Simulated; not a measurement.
## Hf12H6C3O25: single-point calculation (part 1 of 2)

The run: single-point calculation of Hf12H6C3O25 (slab, 46 atoms in the cell). Method and program: DFT PBE+D3(BJ), scalar-relativistic, plane waves, PAW, no spin polarisation.

The structure derives from an entry of the Crystallography Open Database. It belongs to a series of runs on one base structure; here: the whole at its places in the relaxed adsorbed structure.

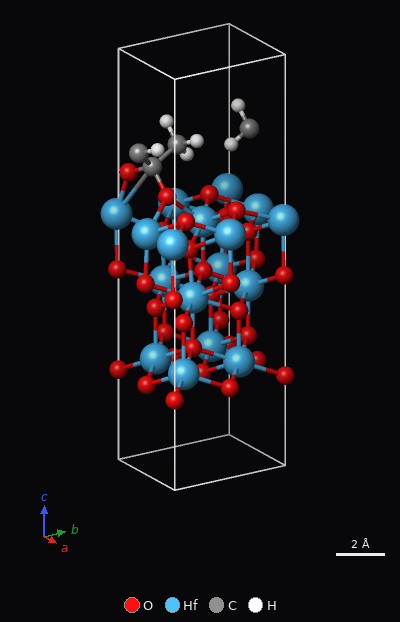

Fig. 1: The structure as given in the input (ball-and-stick view of the cell of the calculation, with the vacuum cut short, seen slightly off an axis). An atom can appear more than once, as a periodic image.

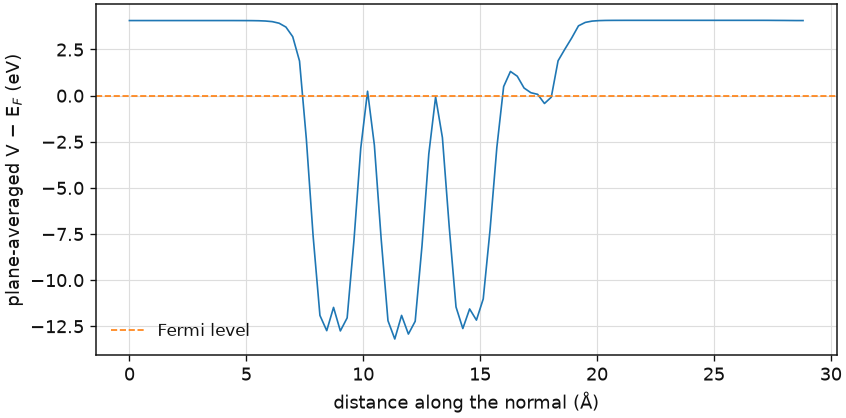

Fig. 2: Plane average of the electrostatic potential energy of an electron across the cell, from the Fermi level. The vacuum level lies 4.08 eV above the Fermi level.

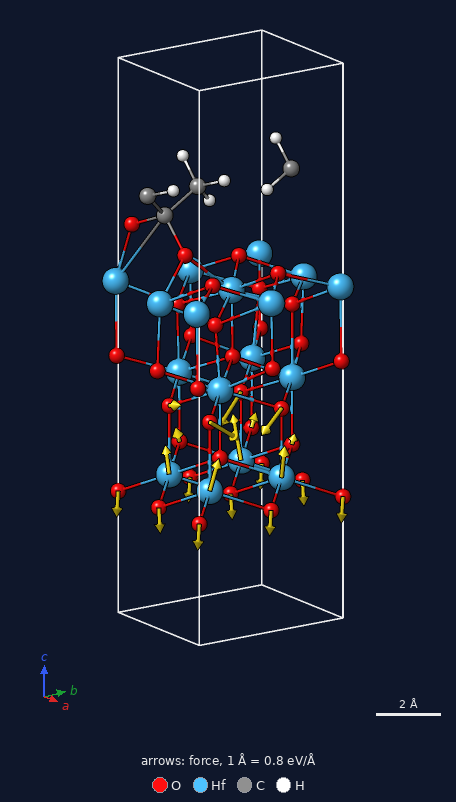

Fig. 3: Forces on the atoms as yellow arrows (ball-and-stick view of the cell of the calculation, with the vacuum cut short, seen slightly off an axis); the smallest are left out. The largest act on Hf6 (1.24 eV/Å); O15 (1.23 eV/Å); O13 (1.17 eV/Å); O14 (1.16 eV/Å), among others. Atoms are counted from 1 in the order of the input and aren't labelled in the picture. The geometry is not a stationary point of this energy.

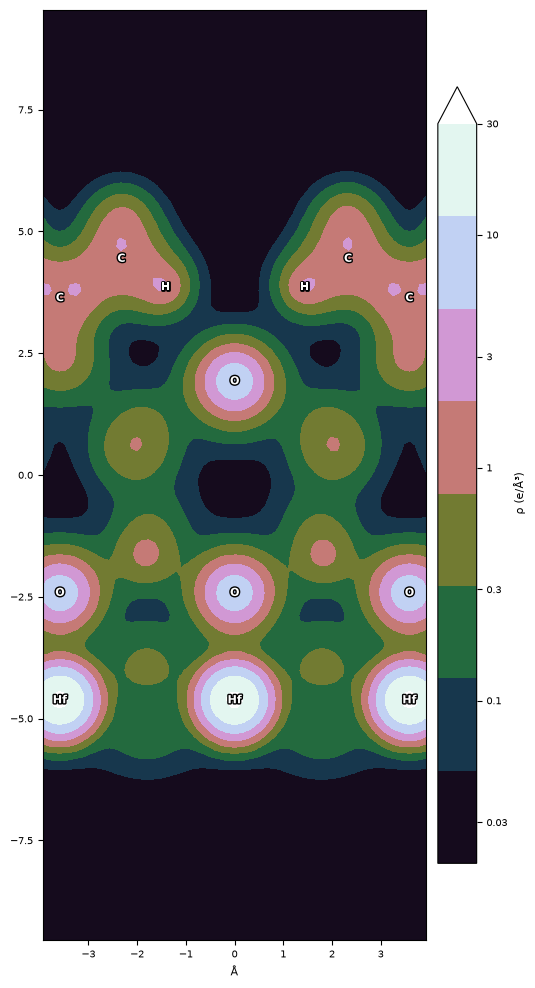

Fig. 4: Valence electron density on the (100) plane of the calculation cell, a cut from vacuum to vacuum. C–H (1.10 Å): ρ is about 1.9 e/Å³ halfway. C–C (1.53 Å): ρ is about 1.7 e/Å³ halfway. The density dies away to nearly zero in the vacuum. In a PAW calculation such maps are meaningful between the atoms, not at the nuclei.

These pictures come from the run below.

Input:
```yaml
crystal:
  lattice:
    - [7.1741418864, 0.0, 0.0]
    - [-3.5870709432, 6.212989124, 0.0]
    - [0.0, 0.0, 29.1020779017]
  atoms:
    - { symbol: O, position: [0.5, 0.5, 0.2748944603] }
    - { symbol: O, position: [0.5, 0.0, 0.2748944603] }
    - { symbol: O, position: [0.0, 0.5, 0.2748944603] }
    - { symbol: O, position: [0.0, 0.0, 0.2748944603] }
    - { symbol: Hf, position: [0.3333333333, 0.1666666667, 0.3000544435] }
    - { symbol: Hf, position: [0.3333333333, 0.6666666667, 0.3000544435] }
    - { symbol: Hf, position: [0.8333333333, 0.1666666667, 0.3000544435] }
    - { symbol: Hf, position: [0.8333333333, 0.6666666667, 0.3000544435] }
    - { symbol: O, position: [0.6666666667, 0.3333333333, 0.3252144267] }
    - { symbol: O, position: [0.6666666667, 0.8333333333, 0.3252144267] }
    - { symbol: O, position: [0.1666666667, 0.3333333333, 0.3252144267] }
    - { symbol: O, position: [0.1666666667, 0.8333333333, 0.3252144267] }
    - { symbol: O, position: [0.8333333333, 0.6666666667, 0.375534393] }
    - { symbol: O, position: [0.8333333333, 0.1666666667, 0.375534393] }
    - { symbol: O, position: [0.3333333333, 0.6666666667, 0.375534393] }
    - { symbol: O, position: [0.3333333333, 0.1666666667, 0.375534393] }
    - { symbol: Hf, position: [0.6665857096, 0.3331877486, 0.3994604257] }
    - { symbol: Hf, position: [0.6679331499, 0.8339271251, 0.3987660109] }
    - { symbol: Hf, position: [0.1675638714, 0.3292380544, 0.4016942193] }
    - { symbol: Hf, position: [0.1675081442, 0.8382709845, 0.4017017687] }
    - { symbol: O, position: [0.0089742206, 0.5045449357, 0.4303374294] }
    - { symbol: O, position: [-0.0102189136, -0.0051659622, 0.4231408747] }
    - { symbol: O, position: [0.5018704556, 0.5127658362, 0.4250817391] }
    - { symbol: O, position: [0.501857973, -0.0108744236, 0.4250381036] }
    - { symbol: O, position: [0.1843241738, 0.879012229, 0.4772565469] }
    - { symbol: O, position: [0.1839613422, 0.3052986632, 0.4772461398] }
    - { symbol: O, position: [0.6678439907, 0.8342098518, 0.4790448753] }
    - { symbol: O, position: [0.6352680464, 0.3175559004, 0.4703144815] }
    - { symbol: Hf, position: [0.0013501042, 0.5006593377, 0.5020494422] }
    - { symbol: Hf, position: [-0.0170649175, -0.0084930067, 0.5048630684] }
    - { symbol: Hf, position: [0.5074235035, 0.5038104862, 0.4984786511] }
    - { symbol: Hf, position: [0.5075821353, 0.0041309159, 0.4984647535] }
    - { symbol: O, position: [0.3192203962, 0.6595383081, 0.5247660949] }
    - { symbol: O, position: [0.4364935298, 0.2188762527, 0.5424582098] }
    - { symbol: O, position: [0.8308838049, 0.6434570481, 0.5242521634] }
    - { symbol: O, position: [0.8310471533, 0.1877466697, 0.5244301154] }
    - { symbol: C, position: [0.353406216, 0.3527634866, 0.6112218189] }
    - { symbol: C, position: [0.3040184757, 0.1520873659, 0.5835148417] }
    - { symbol: C, position: [0.3563777291, 0.0028779452, 0.6112065587] }
    - { symbol: O, position: [0.0902900231, 0.0439699283, 0.5693445651] }
    - { symbol: H, position: [0.3139146211, 0.4582101557, 0.5911664381] }
    - { symbol: H, position: [0.524128973, 0.4425891671, 0.6208718695] }
    - { symbol: H, position: [0.2549363723, 0.3059485713, 0.6424931792] }
    - { symbol: H, position: [0.3177275576, -0.1420404553, 0.5912179156] }
    - { symbol: H, position: [0.5274824602, 0.085675657, 0.62058169] }
    - { symbol: H, position: [0.2590677141, -0.0491844684, 0.6426353043] }
basis:
  ecutwfc: 420
kpoints:
  mp_grid: { grid: [3, 3, 1] }
hamiltonian:
  xc: pbe
  dispersion: d3bj
scf:
  occupations: { method: gaussian, width: 0.05 }
output:
  forces: true
  eigenvalues: true
  write_density: true
  volumetric_format: npy
efield:
  axis: 3
  dipole_correction: true
  ramp_width: 0.04
```

Command:
```bash
dft run input.yaml --threads 8 --pin off --max-ram 20480MiB --backend cpu --events-out ev --progress --plain --runs-dir out
```

Log:
```
Engine: dft, x86_64-unknown-linux-gnu
Pseudopotentials: kind: paw
Pseudopotential: O, paw, valence charge 6, recommended cutoff 420 eV (normal), O.paw
Pseudopotential: Hf, paw, valence charge 26, recommended cutoff 420 eV (normal), Hf.paw
Pseudopotential: C, paw, valence charge 4, recommended cutoff 420 eV (normal), C.paw
Pseudopotential: H, paw, valence charge 1, recommended cutoff 420 eV (normal), H.paw
Functional definition: PBE
  parameter kappa = 0.804
  parameter beta = 0.06672455060314922
  exchange = pbe_x(kappa = kappa, mu = beta*pi^2/3)
  correlation = pbe_c(beta = beta)
Crystal: 46 atoms, lattice volume = 1297.163 Å³
Basis set: ecut = 420 eV, 25243 PW (Γ), exchange–correlation on 96×96×400 points (8 copies of the dense FFT grid, shifted against one another)
Bands: 288, of which v1, the nominal top of the filled ones, is band 240 counted from 1 (239 counted from 0)
Symmetry: 1 space group operations
Space group: P1 (ITA 1), of the structure as read, at distance tolerance 1.1e-4 Å
k-points: 5 of 9 (time reversal used)
Non-local potential: O, projectors of the file, l = 0: 2, l = 1: 2, l = 2: 1
Non-local potential: Hf, projectors of the file, l = 0: 3, l = 1: 2, l = 2: 2, l = 3: 3
Non-local potential: C, projectors of the file, l = 0: 2, l = 1: 2, l = 2: 1
Non-local potential: H, projectors of the file, l = 0: 2, l = 1: 1
PAW form: soft (Blöchl's): semilocal exchange-correlation on the pseudo side does not see the compensation charge
PAW one-centre angular grid: O, 110 points (default); XC on 64 Gauss nodes
PAW one-centre angular grid: Hf, 590 points (default); XC on 64 Gauss nodes
PAW one-centre angular grid: C, 110 points (default); XC on 64 Gauss nodes
PAW one-centre angular grid: H, 110 points (default); XC on 64 Gauss nodes
Initial density: superposition of atomic densities (neutral atoms: chi_scale 0, normalization atom), corrected by the library's trained network
Initial wavefunctions: pseudopotential atomic-orbital guess
Functional: x = pbe(κ = 0.804, μ = 0.2195149727645171), c = pbe(β = 0.06672455060314922)
SCF iter   1: F=—  HF=-203756.312458 eV  |F-HF|=—  |Δ(HF+E_count)|=         —  Δρ=2.85e-3  dr2=3.03e-1  ethr=1.77e-3  p=0.100 e·Å  D=1.40e-2 V/Å  ΔV_dip=-0.41 eV  dr2_dipole=4.26e-2  V_vac-E_F(+/−)=4.07/4.48 eV  ⟨swp⟩=6.2  Hψ=5461  notcnv=0  defer=29
efield: sawtooth ramp at fractional position 0.9388 (placed from the atoms, in the widest stretch of the axis that holds none; the zero of the levels goes with the place), width 0.0400; the density the first Hamiltonian is built on has a dipole p = 0.100 e·Å; the dipole correction subtracts the counter field D = 1.40e-2 V/Å, which shifts the + side's vacuum level by -0.41 eV against the − side's; the planar-averaged density in the ramp window peaks in size at 5.3e-6 e/Å³
preconditioner: auto → Resta (q_TF=auto, 2.312 Å⁻¹)  ε∞=2.6  [insulator: Δε(μ)=4.158 eV  Ē_g=17.365 eV  σ=0.050 eV  W_gap=1.00  n_scr=278 (ndim 8)  ℏωp=22.0 eV  f_vac=0.623  D(μ)=0.00/eV (n_scr^D=0)  ε∞_Penn≈2.6  vacuum switching on, ρ_ref=2.2e-2 e/Å³]
SCF iter   2: F=—  HF=-203756.295035 eV  |F-HF|=—  |Δ(HF+E_count)|=   1.74e-2  Δρ=1.91e-3  dr2=3.19e-2  ethr=6.31e-5  p=-0.034 e·Å  D=-4.68e-3 V/Å  ΔV_dip=0.14 eV  dr2_dipole=6.72e-4  V_vac-E_F(+/−)=4.20/4.06 eV  ⟨swp⟩=2.2  Hψ=2564  notcnv=0  defer=197
SCF iter   3: F=—  HF=-203756.294185 eV  |F-HF|=—  |Δ(HF+E_count)|=   8.50e-4  Δρ=8.06e-4  dr2=8.07e-3  ethr=6.65e-6  p=-0.006 e·Å  D=-8.98e-4 V/Å  ΔV_dip=0.03 eV  dr2_dipole=5.12e-5  V_vac-E_F(+/−)=4.13/4.11 eV  ⟨swp⟩=2.6  Hψ=2216  notcnv=0  defer=197
SCF iter   4: F=—  HF=-203756.295297 eV  |F-HF|=—  |Δ(HF+E_count)|=   1.11e-3  Δρ=4.31e-4  dr2=2.39e-3  ethr=1.68e-6  p=0.003 e·Å  D=3.96e-4 V/Å  ΔV_dip=-0.01 eV  dr2_dipole=1.50e-4  V_vac-E_F(+/−)=4.10/4.11 eV  ⟨swp⟩=3.0  Hψ=2205  notcnv=0  defer=197
SCF iter   5: F=—  HF=-203756.295685 eV  |F-HF|=—  |Δ(HF+E_count)|=   3.88e-4  Δρ=1.52e-4  dr2=2.50e-4  ethr=4.98e-7  p=-0.003 e·Å  D=-3.90e-4 V/Å  ΔV_dip=0.01 eV  dr2_dipole=3.07e-9  V_vac-E_F(+/−)=4.08/4.07 eV  ⟨swp⟩=2.2  Hψ=2135  notcnv=0  defer=197
SCF iter   6: F=—  HF=-203756.295733 eV  |F-HF|=—  |Δ(HF+E_count)|=   4.78e-5  Δρ=4.97e-5  dr2=2.81e-5  ethr=5.20e-8  p=-0.003 e·Å  D=-3.66e-4 V/Å  ΔV_dip=0.01 eV  dr2_dipole=4.84e-8  V_vac-E_F(+/−)=4.08/4.07 eV  ⟨swp⟩=3.0  Hψ=2272  notcnv=0  defer=197
SCF iter   7: F=—  HF=-203756.295739 eV  |F-HF|=—  |Δ(HF+E_count)|=   5.82e-6  Δρ=2.01e-5  dr2=4.04e-6  ethr=5.84e-9  p=-0.003 e·Å  D=-3.90e-4 V/Å  ΔV_dip=0.01 eV  dr2_dipole=2.06e-9  V_vac-E_F(+/−)=4.08/4.07 eV  ⟨swp⟩=2.0  Hψ=2585  notcnv=0  defer=197
SCF iter   8: F=—  HF=-203756.295744 eV  |F-HF|=—  |Δ(HF+E_count)|=   4.72e-6  Δρ=8.55e-6  dr2=8.43e-7  ethr=8.42e-10  p=-0.003 e·Å  D=-4.13e-4 V/Å  ΔV_dip=0.01 eV  dr2_dipole=1.97e-10  V_vac-E_F(+/−)=4.08/4.07 eV  ⟨swp⟩=2.2  Hψ=2198  notcnv=0  defer=197
SCF iter   9: F=-203756.295744 eV  HF=-203756.295744 eV  |F-HF|=1.22e-8  |Δ(HF+E_count)|=   5.23e-7  Δρ=2.63e-6  dr2=8.36e-8  ethr=2.08e-11  p=-0.003 e·Å  D=-4.25e-4 V/Å  ΔV_dip=0.01 eV  dr2_dipole=3.01e-9  V_vac-E_F(+/−)=4.08/4.07 eV  ⟨swp⟩=16.0  Hψ=9199  notcnv=0
SCF 1 converged in 9 iterations: F = -203756.295744 eV  dr2 = 8.36e-8
  greatest PAW one-centre occupation: 0.999 electrons in one spin orbital (limit 2), on the Hf atom at site 17 (counted from 0), in its partial waves of l = 3
SCF converged after 9 iterations
Free energy (F): -203756.295744 eV
Harris-Foulkes:  -203756.295744 eV  (|F-HF|=1.22e-8)
Internal energy: -203756.295744 eV  (E = F + TS)
E sigma→0 (E₀):  -203756.295744 eV
Fermi energy:    2.950827 eV
Dipole field:    D = -0.000396 V/Å  (p = -0.002842 e·Å, saw-weighted, corrected)
Work function:   Φ+ = 4.0787 eV   Φ− = 4.0672 eV
Levels:          The Fermi level and band energies are counted from a zero that moves with the ramp; work functions are not
--- Per-component energies (eV) ---
  E_band       = -6369.306638
  E_kinetic    = 9767.032715
  E_local      = -1122316.202784  (includes V_loc(G=0)·N_el)
  E_nonlocal   = -13630.348326
  E_hartree    = 554696.256763
  E_xc         = -5636.354227
  E_vxc        = -5787.880054  (∫ρ·V_xc dr)
  E_paw        = -87368.809109  (= ΣΔE_a)
  E_vpaw       = 16205.779462  (= ΣTr[D̂ρ^β])
  E_aug_tail   = 0.053668  (compensation charges beyond the density's cutoff)
  E_efield     = 0.000001  (sawtooth field / dipole correction)
  E_vefield    = -0.267170  (∫n·V_field dr)
  E_ewald      = 460739.159125
  E_disp       = -7.083571  (pairwise vdW)
  E_smearing   = -0.000000  (= −TS)
  E_closure    = 0.000000  (closes the sum)
  Σ components = -203756.295744   (vs F -203756.295744, Δ=0.00e0)
```

Run time: the PBE+D3(BJ) single point behind this (46 atoms in its input) took 38 s (wall time) on 8 threads of Intel Xeon Platinum 8488C (Sapphire Rapids), with a peak memory of 7.3 GiB. The host was shared with other jobs. The program was a development build.
